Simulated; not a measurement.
# Monte Carlo simulation of the spins in FeNi

Tetrataenite (FeNi), tetragonal, space group P4/mmm (No. 123), with a = 2.533 Å and c = 3.582 Å. Classical Heisenberg spins (768 of them), simulated by Monte Carlo with exchange couplings computed with LDA.

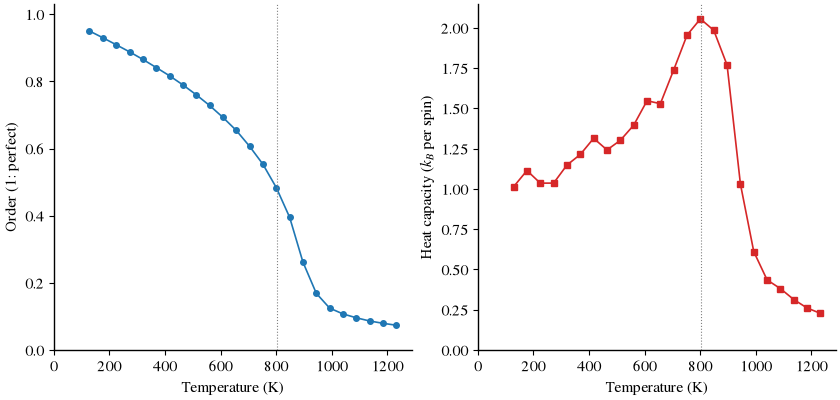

The heat capacity peaks near 804 K, where the ferromagnetic order breaks down. Mean-field theory with the same couplings puts the transition at 1094 K, about 40 % higher, because it leaves out the fluctuations of neighbouring spins. Couplings and temperature belong to the order that was computed; the real material may order differently. Above the peak a little order remains because the simulated piece of crystal is finite, and the scatter of the points is statistical. Towards low temperature the heat capacity tends to one k_B per spin, not to zero: the spins are classical vectors.

Run time: 18 min on 4 threads of Arm Neoverse V1, shared host (SCF, exchange couplings and bands, from a saved state, LDA, spin-polarised, FeNi, 2 atoms, k-mesh 16×16×12, cutoff 420 eV). The earlier runs whose files it reads are not counted.
